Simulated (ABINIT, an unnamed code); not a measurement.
## CsNbN2 (Fd-3m): one start, several treatments of the self-energy

Aim: compare treatments of exchange, screening and correlation for the gap of CsNbN2 (Fd-3m).

Main program and level: ABINIT 10.8.3; PBEsol and many-body steps on it, plane waves.

## Step 1: The starting structure

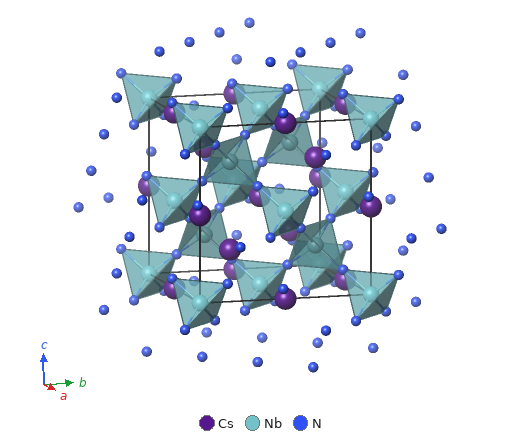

The cell as given, slightly off an axis (caesium purple, niobium teal, nitrogen blue). This picture shows the conventional cell, with its axes. Some periodic images of atoms are drawn too.

The cell and positions are those that the Materials Project relaxed with its own functionals (PBE, PBE+U or r2SCAN), kept fixed. Spin-orbit coupling is left out unless a step names it.

## Step 2: Empty states on the mesh, 2×2×2 mesh, 556 bands

This step: ABINIT 10.8.3; DFT, PBEsol, plane waves, norm-conserving pseudopotentials.

The sums over transitions need many empty states on a uniform mesh; this step solves for them.

run.abi reads:

```
acell 3*1.0 Angstrom
rprim 
  -0.000000000000 4.481159291200 4.481159291200
  4.481159291200 -0.000000000000 4.481159291200
  4.481159291200 4.481159291200 -0.000000000000
ntypat 3
znucl 55 41 7
natom 8
typat 1 1 2 2 3 3 3 3
xred 
  0.250000000000 0.250000000000 0.250000000000
  0.000000000000 0.000000000000 -0.000000000000
  0.750000000000 0.750000000000 0.750000000000
  0.500000000000 0.500000000000 0.500000000000
  0.625000000000 0.625000000000 0.625000000000
  0.125000000000 0.625000000000 0.625000000000
  0.625000000000 0.125000000000 0.625000000000
  0.625000000000 0.625000000000 0.125000000000
pp_dirpath "pseudos"
pseudos "Cs.upf, Nb.upf, N.upf"
ecut 37
ngkpt 2 2 2
nshiftk 1
shiftk 0 0 0
kptopt 1
chksymbreak 0
iscf -2
irdden 1
istwfk *1
nband 556
nbdbuf 50
tolwfr 1e-09
nstep 60
prtvol 0
indata_prefix "in"
outdata_prefix "out"
tmpdata_prefix "tmp"
```

On the command line:

```console
> OMP_NUM_THREADS=1 mpirun -n 3 abinit run.abi > log
```

Numbers of over 12 decimals in the logs are rounded to 6 here.

Log:

```text
.Version 10.8.3 of ABINIT. v10.8.2 released Aug 2026.

 Symmetries : space group Fd -3 m (#227); Bravais cF (face-center cubic)
[... echo of the input left out ...]
== DATASET  1 ==================================================================
-   mpi_nproc: 3, omp_nthreads: 1 (-1 if OMP is not activated)

--- !DatasetInfo
iteration_state: {dtset: 1, }
dimensions: {natom: 8, nkpt: 3, mband: 556, nsppol: 1, nspinor: 1, nspden: 1, mpw: 13107, }
cutoff_energies: {ecut:  37.0, pawecutdg:  -1.0, }
[...]
3.96753    3.96781    3.96782    3.97465    3.97466    3.97472    3.97624    3.97740
   3.97742    3.97744    3.97754    3.97756    3.97762    3.98234    4.03027    4.03120
   4.03249    4.03357    4.03663    4.03819
 prteigrs : prtvol=0 or 1, do not print more k-points.

== END DATASET(S) ==============================================================
================================================================================

 -outvars: echo values of variables after computation  --------
            nband         556
             nkpt           3
          spgroup         227
 [... the other variables as echoed above ...]

 Calculation completed.
```

Run time: 26 min. Hardware: 3 MPI ranks of Intel Xeon Platinum 8259CL at 2.50GHz (Skylake/Cascade Lake), shared host; peak memory 0.79 GiB.

This step gave:

* gap: 1.589 eV
* k of the valence top: 0.5, 0, 0
* k of the conduction bottom: 0, 0, 0
* least direct gap: 1.602 eV
* k points computed: 3
* lowest point of the top converged band, above the valence top: 98.9455 eV

On this mesh the gap is 1.589 eV.

The density comes from a self-consistent run that is not shown.

## Step 3: Screening, 2×2×2 mesh, 225 bands, screening to 141.5 eV

The RPA dielectric matrix is built and inverted for each q.

This step: RPA screening on PBEsol, plane waves, norm-conserving pseudopotentials.

Changes to run.abi since step 2:

```diff
@@ -26,10 +26,11 @@
 chksymbreak 0
-iscf -2
-irdden 1
 istwfk *1
-nband 556
-nbdbuf 50
-tolwfr 1e-09
-nstep 60
-prtvol 0
+occopt 1
+irdwfk 1
+optdriver 3
+nband 225
+ecuteps 5.2
+inclvkb 2
+awtr 1
+symchi 1
 indata_prefix "in"
```

On the command line:

```console
> OMP_NUM_THREADS=1 mpirun -n 4 abinit run.abi > log
```

Log:

```text
.Version 10.8.3 of ABINIT. v10.8.2 released Aug 2026.

 Symmetries : space group Fd -3 m (#227); Bravais cF (face-center cubic)
[... echo of the input left out ...]
== DATASET  1 ==================================================================
-   mpi_nproc: 4, omp_nthreads: 1 (-1 if OMP is not activated)

--- !DatasetInfo
iteration_state: {dtset: 1, }
dimensions: {natom: 8, nkpt: 3, mband: 225, nsppol: 1, nspinor: 1, nspden: 1, mpw: 13107, }
cutoff_energies: {ecut:  37.0, pawecutdg:  -1.0, }
electrons: {nelect:   6.40000000E+01, charge:   0.00000000E+00, occopt:   1.00000000E+00, tsmear:   1.00000000E-02, }

 SCREENING: Calculation of the susceptibility and dielectric matrices

 Based on a program developped by R.W. Godby, V. Olevano, G. Onida, and L. Reining.
 Incorporated in ABINIT by V. Olevano, G.-M. Rignanese, and M. Torrent.
.Using double precision arithmetic ; gwpc =  8

[... cell and pseudopotentials left out ...]
--------------------------------------------------------------------------------

 ==== K-mesh for the wavefunctions ====
 Number of points in the irreducible wedge :     3
[... list of points left out ...]
 Together with 48 symmetry operations and time-reversal symmetry
 yields     8 points in the full Brillouin Zone.

 ==== Q-mesh for the screening function ====
 Number of points in the irreducible wedge :     3
[... list of points left out ...]
 Together with 48 symmetry operations and time-reversal symmetry
 yields     8 points in the full Brillouin Zone.

 setmesh: FFT mesh size selected  =    48x   48x   48
          total number of points  =       110592

 vcoul_init : cutoff-mode = AUXILIARY_FUNCTION
 q-points for optical limit:   1
     1)      0.000010    0.000020    0.000030

- screening: taking advantage of time-reversal symmetry
- Maximum band index for partially occupied states nbvw = 32
- Remaining bands to be divided among processors   nbcw = 193
- Number of bands treated by each node ~48

 Number of electrons calculated from density =   64.0000; Expected =   64.0000
 average of density, n =  0.052697
 r_s =    1.6547
 omega_plasma =   22.1435 [eV]

 calculating chi0 at frequencies [eV] :
  1    0.000000E+00    0.000000E+00
  2    0.000000E+00    2.214352E+01

--------------------------------------------------------------------------------
  q-point number  1        q = ( 0.000000, 0.000000, 0.000000) [r.l.u.]
--------------------------------------------------------------------------------
[... chi0 elements left out ...]
 For q-point:  0.000010 0.000020 0.000030
  dielectric constant =  13.5131
  dielectric constant without local fields =  14.7387

  Average fulfillment of the sum rule on Im[epsilon] for q-point    1 :     71.31  [%]
[... wings left out ...]
  q-point number  2        q = ( 0.500000, 0.000000, 0.000000) [r.l.u.]
--------------------------------------------------------------------------------
[... chi0 elements left out ...]
  Average fulfillment of the sum rule on Im[epsilon] for q-point    2 :     76.80  [%]

 [... 1 further q-points ...]
```

The job ended after 3.4 min (4 MPI ranks; peak memory 3.2 GiB).

Numbers from this step:

- ε∞ with local fields, on this mesh, along the program's q direction: 13.51
- the same without local fields: 14.74
- plasma frequency: 22.14 eV
- plane waves in the screening matrix: 701

Local fields lower ε∞ by 8 %. On a Γ-centred mesh this coarse the value itself is usually too large, while a short band sum pulls it down.

## Step 4: G0W0, Godby-Needs plasmon pole

The self-energy is evaluated for the states that the input lists, and the levels follow from it, in one-shot runs by the linearised quasiparticle equation.

This step: G0W0 on PBEsol, plane waves, norm-conserving pseudopotentials.

Changes to run.abi since step 3:

```diff
@@ -29,8 +29,17 @@
 irdwfk 1
-optdriver 3
+optdriver 4
 nband 225
+gwcalctyp 0
+ecutsigx 37
+symsigma 1
+nkptgw 2
+kptgw 
+  0.5000000000 0.0000000000 0.0000000000
+  0.0000000000 0.0000000000 0.0000000000
+bdgw 
+  30 34
+  30 34
 ecuteps 5.2
-inclvkb 2
-awtr 1
-symchi 1
+irdscr 1
+ppmodel 1
 indata_prefix "in"
```

Log:

```text
.Version 10.8.3 of ABINIT. v10.8.2 released Aug 2026.

 Symmetries : space group Fd -3 m (#227); Bravais cF (face-center cubic)
[... echo of the input left out ...]
== DATASET  1 ==================================================================
-   mpi_nproc: 4, omp_nthreads: 1 (-1 if OMP is not activated)

--- !DatasetInfo
iteration_state: {dtset: 1, }
dimensions: {natom: 8, nkpt: 3, mband: 225, nsppol: 1, nspinor: 1, nspden: 1, mpw: 13107, }
cutoff_energies: {ecut:  37.0, pawecutdg:  -1.0, }
electrons: {nelect:   6.40000000E+01, charge:   0.00000000E+00, occopt:   1.00000000E+00, tsmear:   1.00000000E-02, }

 SIGMA: Calculation of the GW corrections

 Based on a program developped by R.W. Godby, V. Olevano, G. Onida, and L. Reining.
 Incorporated in ABINIT by V. Olevano, G.-M. Rignanese, and M. Torrent.
.Using double precision arithmetic ; gwpc =  8

[... cell and pseudopotentials left out ...]
--------------------------------------------------------------------------------

 ==== K-mesh for the wavefunctions ====
 Number of points in the irreducible wedge :     3
[... list of points left out ...]
 Together with 48 symmetry operations and time-reversal symmetry
 yields     8 points in the full Brillouin Zone.

 ==== Q-mesh for screening function ====
 Number of points in the irreducible wedge :     3
[... list of points left out ...]
 Together with 48 symmetry operations and time-reversal symmetry
 yields     8 points in the full Brillouin Zone.

 vcoul_init : cutoff-mode = AUXILIARY_FUNCTION
 q-points for optical limit:   1
     1)      0.000010    0.000020    0.000030
 setmesh: FFT mesh size selected  =    72x   72x   72
          total number of points  =       373248

 Number of electrons calculated from density =   64.0000; Expected =   64.0000
 average of density, n =  0.052697
 r_s =    1.6547
 omega_plasma =   22.1435 [eV]

 === KS Band Gaps ===
  >>>> For spin  1
   Minimum direct gap =   1.6023 [eV], located at k-point      :   0.0000  0.0000  0.0000
   Fundamental gap    =   1.5889 [eV], Top of valence bands at :   0.5000  0.0000  0.0000
                                       Bottom of conduction at :   0.0000  0.0000  0.0000
 SIGMA fundamental parameters:
 PLASMON POLE MODEL  1
 number of plane-waves for SigmaX                13107
 number of plane-waves for SigmaC and W            701
 number of plane-waves for wavefunctions         13107
 number of bands                                   225
 number of independent spin polarizations            1
 number of spinorial components                      1
 number of k-points in IBZ                           3
 number of q-points in IBZ                           3
 number of symmetry operations                      48
 number of k-points in BZ                            8
 number of q-points in BZ                            8
 number of frequencies for dSigma/dE                 9
 frequency step for dSigma/dE [eV]                0.25
 number of omega for Sigma on real axis              0
 max omega for Sigma on real axis  [eV]           0.00
 zcut for avoiding poles [eV]                     0.10

 EPSILON^-1 parameters (SCR file):
 dimension of the eps^-1 matrix on file            701
 dimension of the eps^-1 matrix used               701
 number of plane-waves for wavefunctions         13107
 number of bands                                   225
 number of q-points in IBZ                           3
 number of frequencies                               2
 number of real frequencies                          1
 number of imag frequencies                          1

 matrix elements of self-energy operator (all in [eV])

 Perturbative Calculation

--- !SelfEnergy_ee
iteration_state: {dtset: 1, }
kpoint     : [   0.500,    0.000,    0.000, ]
spin       : 1
KS_gap     :    2.084
QP_gap     :    2.828
Delta_QP_KS:    0.744
data: !SigmaeeData |
     Band     E0 <VxcDFT>   SigX SigC(E0)      Z dSigC/dE  Sig(E)    E-E0       E
       30   4.094 -14.960 -17.906   3.228   0.760  -0.316 -14.746   0.214   4.308
       31   4.094 -14.960 -17.906   3.228   0.760  -0.316 -14.746   0.214   4.308
       32   4.981 -16.049 -18.663   3.126   0.752  -0.330 -15.664   0.384   5.366
       33   7.065 -14.842  -9.572  -3.849   0.794  -0.259 -13.713   1.128   8.194
       34   7.065 -14.842  -9.572  -3.849   0.794  -0.259 -13.713   1.128   8.194

--- !SelfEnergy_ee
iteration_state: {dtset: 1, }
kpoint     : [   0.000,    0.000,    0.000, ]
spin       : 1
KS_gap     :    1.602
QP_gap     :    2.431
Delta_QP_KS:    0.829
data: !SigmaeeData |
     Band     E0 <VxcDFT>   SigX SigC(E0)      Z dSigC/dE  Sig(E)    E-E0       E
       30   4.968 -16.009 -18.622   3.120   0.752  -0.329 -15.627   0.381   5.349
       31   4.968 -16.009 -18.622   3.120   0.752  -0.329 -15.627   0.381   5.349
       32   4.968 -16.009 -18.622   3.120   0.752  -0.329 -15.627   0.381   5.349
       33   6.570 -15.604 -10.197  -3.873   0.789  -0.267 -14.393   1.210   7.781
       34   6.570 -15.604 -10.197  -3.873   0.789  -0.267 -14.393   1.210   7.781

== END DATASET(S) ==============================================================
================================================================================

 -outvars: echo values of variables after computation  --------
           etotal      0.0000000000E+00
            nband         225
             nkpt           3
          spgroup         227
 [... the other variables as echoed above ...]

 Calculation completed.
```

It took 97 s on 4 MPI ranks; peak memory 2.5 GiB.

Numbers from this step:

```
G0W0 gap on the points computed              : 2.415 eV
starting gap on the mesh                     : 1.589 eV
k of the valence top                         : 0.5, 0, 0
k of the conduction bottom                   : 0, 0, 0
Z at the valence top                         : 0.752
Z at the conduction bottom                   : 0.789
least direct G0W0 gap on the computed points : 2.432 eV
```

The gap on the mesh goes from 1.59 eV to 2.42 eV, a correction of +0.83 eV.

## Step 5: G0W0, von der Linden-Horsch plasmon pole

Changes to run.abi since step 4:

```diff
@@ -43,3 +43,3 @@
 irdscr 1
-ppmodel 1
+ppmodel 3
 indata_prefix "in"
```

Log:

```text
.Version 10.8.3 of ABINIT. v10.8.2 released Aug 2026.

 Symmetries : space group Fd -3 m (#227); Bravais cF (face-center cubic)
[... echo of the input left out ...]
== DATASET  1 ==================================================================
-   mpi_nproc: 4, omp_nthreads: 1 (-1 if OMP is not activated)

--- !DatasetInfo
iteration_state: {dtset: 1, }
dimensions: {natom: 8, nkpt: 3, mband: 225, nsppol: 1, nspinor: 1, nspden: 1, mpw: 13107, }
cutoff_energies: {ecut:  37.0, pawecutdg:  -1.0, }
electrons: {nelect:   6.40000000E+01, charge:   0.00000000E+00, occopt:   1.00000000E+00, tsmear:   1.00000000E-02, }

 SIGMA: Calculation of the GW corrections

 Based on a program developped by R.W. Godby, V. Olevano, G. Onida, and L. Reining.
 Incorporated in ABINIT by V. Olevano, G.-M. Rignanese, and M. Torrent.
.Using double precision arithmetic ; gwpc =  8

[... cell and pseudopotentials left out ...]
--------------------------------------------------------------------------------

 ==== K-mesh for the wavefunctions ====
 Number of points in the irreducible wedge :     3
[... list of points left out ...]
 Together with 48 symmetry operations and time-reversal symmetry
 yields     8 points in the full Brillouin Zone.

 ==== Q-mesh for screening function ====
 Number of points in the irreducible wedge :     3
[... list of points left out ...]
 Together with 48 symmetry operations and time-reversal symmetry
 yields     8 points in the full Brillouin Zone.

 vcoul_init : cutoff-mode = AUXILIARY_FUNCTION
 q-points for optical limit:   1
     1)      0.000010    0.000020    0.000030
 setmesh: FFT mesh size selected  =    72x   72x   72
          total number of points  =       373248

 Number of electrons calculated from density =   64.0000; Expected =   64.0000
[...]
number of omega for Sigma on real axis              0
 max omega for Sigma on real axis  [eV]           0.00
 zcut for avoiding poles [eV]                     0.10

 EPSILON^-1 parameters (SCR file):
 dimension of the eps^-1 matrix on file            701
 dimension of the eps^-1 matrix used               701
 number of plane-waves for wavefunctions         13107
 number of bands                                   225
 number of q-points in IBZ                           3
 number of frequencies                               2
 number of real frequencies                          1
 number of imag frequencies                          1

 matrix elements of self-energy operator (all in [eV])

 Perturbative Calculation

--- !SelfEnergy_ee
iteration_state: {dtset: 1, }
kpoint     : [   0.500,    0.000,    0.000, ]
spin       : 1
KS_gap     :    2.084
QP_gap     :    2.883
Delta_QP_KS:    0.799
data: !SigmaeeData |
     Band     E0 <VxcDFT>   SigX SigC(E0)      Z dSigC/dE  Sig(E)    E-E0       E
       30   4.094 -14.960 -17.906   2.933   0.820  -0.219 -14.970  -0.010   4.084
       31   4.094 -14.960 -17.906   2.933   0.820  -0.219 -14.970  -0.010   4.084
       32   4.981 -16.049 -18.663   2.878   0.812  -0.231 -15.834   0.214   5.196
[...]
--- !SelfEnergy_ee
iteration_state: {dtset: 1, }
kpoint     : [   0.000,    0.000,    0.000, ]
spin       : 1
KS_gap     :    1.602
QP_gap     :    2.499
Delta_QP_KS:    0.897
data: !SigmaeeData |
     Band     E0 <VxcDFT>   SigX SigC(E0)      Z dSigC/dE  Sig(E)    E-E0       E
[...]
33   6.570 -15.604 -10.197  -4.081   0.834  -0.199 -14.498   1.106   7.676
       34   6.570 -15.604 -10.197  -4.081   0.834  -0.199 -14.498   1.106   7.676

== END DATASET(S) ==============================================================
================================================================================

 -outvars: echo values of variables after computation  --------
           etotal      0.0000000000E+00
            nband         225
             nkpt           3
          spgroup         227
 [... the other variables as echoed above ...]

 Calculation completed.
```

Run time: 92 s. Hardware: 4 MPI ranks; peak memory 2.3 GiB; 6.1 min of CPU time.

This step gave:

* G0W0 gap on the points computed: 2.480 eV
* starting gap on the mesh: 1.589 eV
* k of the valence top: 0.5, 0, 0
* k of the conduction bottom: 0, 0, 0
* Z at the valence top: 0.812
* Z at the conduction bottom: 0.834
* least direct G0W0 gap on the computed points: 2.499 eV

Against G0W0 in ABINIT (2×2×2 mesh, 225 bands, screening to 141.5 eV, Godby-Needs plasmon pole), the gap moves by +0.065 eV.

[end of part 1 of 2]

[Paths, hosts, dates, memory and timing lines, banners, echoed tables and standing remarks are left out of the program output.]

[Logs are printed without paths, hosts, clocks, repeated set-up lines and the standing remarks that a program may print on its own settings, such as how far it seeks lower states.]

[Runs of the session that timed out or met a known fault of the program may be left out.]

[Hosts, paths, dates, database ids (printed as entryN), source tags and the programs' standing remarks are cut or masked in the printed files.]

[G0W0 gaps are taken among the corrected bands and points alone; a level outside them can change the order at an edge.]

[Where the unnamed code stands beside ABINIT at settings called matched, ABINIT's density can come from a denser mesh and the files from another edition; pairs whose starting gaps differed by over 0.03 eV were left out, so agreement reads better than it is.]
